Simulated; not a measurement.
# hypothetical GdAl3Ag: which magnetic order is lowest, part 2 of 2

Does hypothetical GdAl3Ag prefer parallel or opposed moments?

Plane-wave spin-polarised DFT; first run at PBE with U = 7.8 eV on Gd f; each input names its own settings.

So far, largest site moment (μB): step 4 (run 1 (ferro +)) 7.12.

## Step 5: Order 2, typed as antiferro q=(1/2,1/2,1/2) +−

Level of this step: PBE with U = 7.8 eV on Gd f; plane-wave spin-polarised DFT, collinear, default PAW files, self-consistent single point.

Wavevectors q are in fractions of the reciprocal vectors of the first cell as typed.

Now an order with opposed moments, at the same cutoff and smearing.

The cell is doubled to 10 atoms to hold this order.

Input file input.yaml:

```yaml
crystal:
  lattice:
    - [-4.2171367, 4.2171367, 11.31504992]
    - [0.0, 0.0, 11.31504992]
    - [0.0, 4.2171367, 0.0]
  atoms:
    - { symbol: Gd, position: [0.0, 0.99213953, 0.0], spin: 7.0 }
    - { symbol: Gd, position: [0.5, 0.99213953, 0.0], spin: -7.0 }
    - { symbol: Al, position: [0.0, 0.40150925, 0.0] }
    - { symbol: Al, position: [0.5, 0.40150925, 0.0] }
    - { symbol: Al, position: [0.5, 0.75614228, 0.5] }
    - { symbol: Al, position: [0.0, 0.75614228, 0.5] }
    - { symbol: Al, position: [0.0, 0.25614228, 0.5] }
    - { symbol: Al, position: [0.5, 0.25614228, 0.5] }
    - { symbol: Ag, position: [0.0, 0.62206666, 0.0] }
    - { symbol: Ag, position: [0.5, 0.62206666, 0.0] }
magnetization:
  spin_polarized: true
kpoints:
  mp_grid: { grid: [6, 12, 12] }
hamiltonian:
  xc: pbe
  hubbard: { sites: [{ species: Gd, l: f, u_eff: 7.8 }] }
scf:
  occupations: { method: fermi_dirac, width: 0.05 }
checkpoint:
  write: ground.run
  compress: false
  write_wavefunctions: false
  write_every: 100000
```

The run is started by

```
$ dft run input.yaml --threads 2 --pin off --max-ram 5120MiB --backend cpu --events-out ev --progress --plain --runs-dir out
```

Numbers of over 12 decimals in the logs are rounded to 6 here.

The log of the run:

```text
[...]
Crystal: 10 atoms, lattice volume = 201.230 Å³
Basis set: ecut = 420 eV, 3889 PW (Γ), FFT grids on a1−a2−a3, a2, a3
Bands: 64, of which v1, the nominal top of the filled ones, is band 46 counted from 1 (45 counted from 0)
Symmetry: 8 space group operations
[...]
k-points: 100 of 864 (time reversal used)
[...]
Starting moments: Σ|m| = 14 μB on 2 of 10 sites
Starting magnetic order: antiferromagnet; a translation exchanges its spin sublattices: spin-degenerate at every k-point
[...]
SCF iter   1: F=—  HF=-37078.667165 eV  |F-HF|=—  |Δ(HF+E_count)|=         —  Δρ=6.41e-2 (↑6.41e-2 ↓6.41e-2)  dr2=4.51e1  dr2_m=7.38e-1  M=0.000 μB ∫|m|=14.670 μB  β_m=0.30  ethr=3.10e-3  ⟨swp⟩=6.7  Hψ=26979  notcnv=0  defer=103
[...]
SCF iter  11: F=-37074.106070 eV  HF=-37074.106070 eV  |F-HF|=2.11e-9  |Δ(HF+E_count)|=   1.54e-8  Δρ=6.74e-7 (↑6.74e-7 ↓6.74e-7)  dr2=3.38e-9  dr2_m=1.31e-11  M=0.000 μB ∫|m|=14.740 μB  ethr=3.43e-11  ⟨swp⟩=1.9  Hψ=18213  notcnv=0
SCF 1 converged in 11 iterations: F = -37074.106070 eV  dr2 = 3.38e-9
[...]
SCF converged after 11 iterations
Magnetization: 0.0000 μB (46.0000 up, 46.0000 down)
Absolute magnetization: 14.7462 μB (∫|ρ↑−ρ↓|, with the PAW one-centre terms)
[...]
Per-site moments (μB) at R_I (Å): [(7.132737, 1.300765), (-7.132737, 1.300765), (0.00714095, 1.029442), (-0.00714095, 1.029442), (0.00489575, 1.071513), (-0.00489575, 1.071513), (0.00489575, 1.071513), (-0.00489575, 1.071513), (0.00245327, 1.029442), (-0.00245327, 1.029442)]
Free energy (F): -37074.106070 eV
[...]
Internal energy: -37074.086733 eV  (E = F + TS)
E sigma→0 (E₀):  -37074.096402 eV
Entropy (-TS):   -0.019337 eV (-1.934 meV/atom)
Fermi energy:    10.828324 eV
[...]
Occupation matrices written to <dir>
```

Elapsed: 89 s, on 2 threads of Arm Neoverse V2, shared host; peak memory 2 GiB.

Site moment by atom:

```
atom  site moment (μB)
 Gd1              7.13
 Gd2             -7.13
 Al3              0.01
 Al4             -0.01
 Al5              0.00
 Al6              0.00
 Al7              0.00
 Al8              0.00
 Ag9              0.00
Ag10              0.00
```

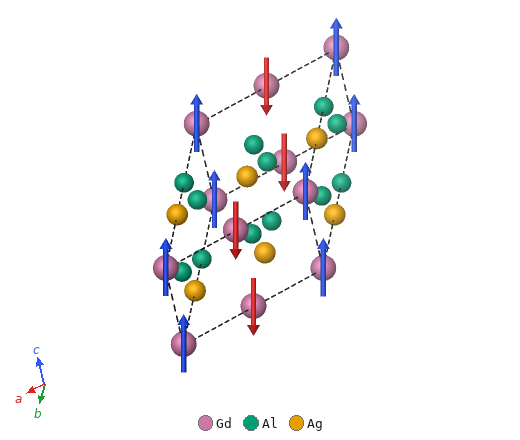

Site moment as arrows, the longest 7.13 μB. Up and down stand for the sign. Arrows give size and sign along the axis of quantisation, drawn up and down the page. The two directions have two colours. Some periodic images of atoms are drawn too.

The run ends antiferromagnetic, with moments up to 7.13 μB, 0.722 meV an atom below the first run in free energy.

## Step 6: Run 3 (antiferro q=(0,1/2,0) +−)

A self-consistent run from these starting moments shows which magnetic state they lead to.

The cell is doubled to 10 atoms to hold this order.

This run holds the same structure in another cell (a 12.791 → 6.395 Å, b 11.315 → 12.791 Å, c 4.217 → 6.395 Å, α 90.0 → 141.5°, β 70.7 → 141.5°, γ 27.8 → 55.6°).

input.yaml, the sections that differ from step 5:

```yaml
crystal:
  lattice:
    - [-2.10856835, 2.10856835, 5.65752496]
    - [4.2171367, -4.2171367, 11.31504992]
    - [2.10856835, 2.10856835, -5.65752496]
  atoms:
    - { symbol: Gd, position: [0.99213953, 0.496069765, 0.0], spin: 7.0 }
    - { symbol: Gd, position: [0.99213953, 0.996069765, 0.0], spin: -7.0 }
    - { symbol: Al, position: [0.40150925, 0.200754625, 0.0] }
    - { symbol: Al, position: [0.40150925, 0.700754625, 0.0] }
    - { symbol: Al, position: [0.25614228, 0.37807114, 0.5] }
    - { symbol: Al, position: [0.25614228, 0.87807114, 0.5] }
    - { symbol: Al, position: [0.75614228, 0.12807114, 0.5] }
    - { symbol: Al, position: [0.75614228, 0.62807114, 0.5] }
    - { symbol: Ag, position: [0.62206666, 0.31103333, 0.0] }
    - { symbol: Ag, position: [0.62206666, 0.81103333, 0.0] }
kpoints:
  mp_grid: { grid: [12, 6, 12] }
# magnetization, hamiltonian, scf, checkpoint: as in step 5
```

The log of the run:

```text
[...]
Crystal: 10 atoms, lattice volume = 201.230 Å³
Basis set: ecut = 420 eV, 3949 PW (Γ), FFT grids on a1+a3, a2+2a3, a3
Bands: 64, of which v1, the nominal top of the filled ones, is band 46 counted from 1 (45 counted from 0)
Symmetry: 2 space group operations
[...]
k-points: 242 of 864 (time reversal used)
[...]
Free energy (F): -37074.107018 eV
[...]
Internal energy: -37074.087852 eV  (E = F + TS)
E sigma→0 (E₀):  -37074.097435 eV
Entropy (-TS):   -0.019166 eV (-1.917 meV/atom)
Fermi energy:    10.827803 eV
[...]
Occupation matrices written to <dir>
[key lines of the parts left out:]
SCF converged after 11 iterations
Magnetization: 0.0000 μB (46.0000 up, 46.0000 down)
```

Wall time 3.4 min (2 threads); peak memory 3.8 GiB; 6.7 min of CPU time.

Site moment by atom:

| atom | site moment (μB) |
| --- | --- |
| Gd1 | 7.14 |
| Gd2 | -7.14 |
| Al3 | 0.00 |
| Al4 | 0.00 |
| Al5 | 0.00 |
| Al6 | 0.00 |
| Al7 | 0.00 |
| Al8 | 0.00 |
| Ag9 | 0.00 |
| Ag10 | 0.00 |

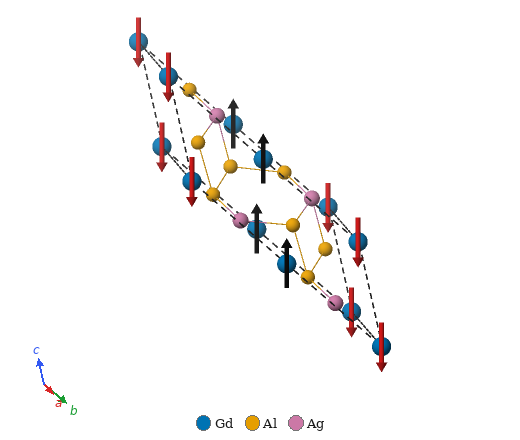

Site moment as arrows, the longest 7.14 μB. Up and down stand for the sign. Arrows give size and sign along the axis of quantisation, drawn up and down the page. The two directions have two colours. Some periodic images of atoms are drawn too.

The run ends antiferromagnetic, with moments up to 7.14 μB, 0.817 meV an atom below the first run in free energy.

## Step 7: Run 4 (antiferro q=(0,0,1/2) +−)

A self-consistent run from these starting moments shows which magnetic state they lead to.

The cell is doubled to 10 atoms to hold this order.

This run holds the same structure in another cell (b 12.791 → 6.395 Å, c 6.395 → 12.791 Å).

input.yaml, the sections that differ from step 6:

```yaml
crystal:
  lattice:
    - [-2.10856835, 2.10856835, 5.65752496]
    - [2.10856835, -2.10856835, 5.65752496]
    - [4.2171367, 4.2171367, -11.31504992]
  atoms:
    - { symbol: Gd, position: [0.99213953, 0.99213953, 0.0], spin: 7.0 }
    - { symbol: Gd, position: [0.99213953, 0.99213953, 0.5], spin: -7.0 }
    - { symbol: Al, position: [0.40150925, 0.40150925, 0.0] }
    - { symbol: Al, position: [0.40150925, 0.40150925, 0.5] }
    - { symbol: Al, position: [0.25614228, 0.75614228, 0.25] }
    - { symbol: Al, position: [0.25614228, 0.75614228, 0.75] }
    - { symbol: Al, position: [0.75614228, 0.25614228, 0.25] }
    - { symbol: Al, position: [0.75614228, 0.25614228, 0.75] }
    - { symbol: Ag, position: [0.62206666, 0.62206666, 0.0] }
    - { symbol: Ag, position: [0.62206666, 0.62206666, 0.5] }
kpoints:
  mp_grid: { grid: [12, 12, 6] }
# magnetization, hamiltonian, scf, checkpoint: as in step 6
```

The log of the run:

```text
[...]
Crystal: 10 atoms, lattice volume = 201.230 Å³
Basis set: ecut = 420 eV, 3937 PW (Γ), FFT grids on a1+a2+a3, a2, −a1+a2
Bands: 64, of which v1, the nominal top of the filled ones, is band 46 counted from 1 (45 counted from 0)
Symmetry: 4 space group operations
[...]
k-points: 154 of 864 (time reversal used)
[...]
Free energy (F): -37074.111804 eV
[...]
Internal energy: -37074.092434 eV  (E = F + TS)
E sigma→0 (E₀):  -37074.102119 eV
Entropy (-TS):   -0.019370 eV (-1.937 meV/atom)
Fermi energy:    10.830702 eV
[...]
Occupation matrices written to <dir>
[key lines of the parts left out:]
SCF converged after 11 iterations
Magnetization: 0.0000 μB (46.0000 up, 46.0000 down)
```

Elapsed: 2.2 min, on 2 threads; peak memory 2.8 GiB; 4.4 min of CPU time.

The run ends antiferromagnetic, with moments up to 7.14 μB, 1.30 meV an atom below the first run in free energy.

## Step 8: Ranking

Lowest of the starts tried; no proof of the ground state. Ranking, by row:

```
                 typed order        final state  order kept  energy over the lowest (meV an atom)  energy (meV a magnetic atom)  largest moment (μB)  net moment (μB a cell)  atoms
    antiferro q=(0,0,1/2) +-  antiferromagnetic         yes                                     0                             0                7.143                       0     10
    antiferro q=(0,1/2,0) +-  antiferromagnetic         yes                                 0.479                         2.393                7.135                       0     10
antiferro q=(1/2,1/2,1/2) +-  antiferromagnetic         yes                                 0.573                         2.867                7.133                       0     10
                     ferro +      ferromagnetic         yes                                 1.296                         6.478                7.119                   7.129      5
```

## Step 9: Results

```json
{
  "lowest state found": "antiferromagnetic (typed antiferro q=(0,0,1/2) +−)",
  "largest site moment in that state": "7.14 μB",
  "net moment a cell in that state": "0 μB",
  "next state": "antiferromagnetic, 2.39 meV a magnetic atom higher"
}
```

In words: Of the runs that finished, the antiferromagnetic state from the start «antiferro q=(0,0,1/2) +−» lies lowest, with moments up to 7.14 μB, 2.4 meV a magnetic atom below the next, another antiferromagnetic state. The moments on Gd change by no more than 1 % between the orders, so they keep their size. Over both relaxations the volume changed by +0.8 %. The shortest Gd–Gd distance went from 4.29 to 4.22 Å.

What this leaves open: Only free energies at a smearing of 0.05 eV are compared; with states at the Fermi level the differences shift at zero width. Only the starts of this study were tried, which is no proof of the ground state: further patterns and wavevectors are not in the ranking. The 4f shell is half filled, so it carries no orbital moment to first order.

[Logs and program files are shortened in this print: banners, set-up blocks, solver, clock and traceback lines can be left out without a mark of their own.]

[Logs are printed without paths, hosts, clocks, repeated set-up lines and the standing remarks that a program may print on its own settings, such as how far it seeks lower states.]

[Hosts, paths, dates, database ids (printed as entryN), source tags and the programs' standing remarks are cut or masked in the printed files.]

[Where a cell is said to come from a database of computed structures, the database is the Materials Project.]
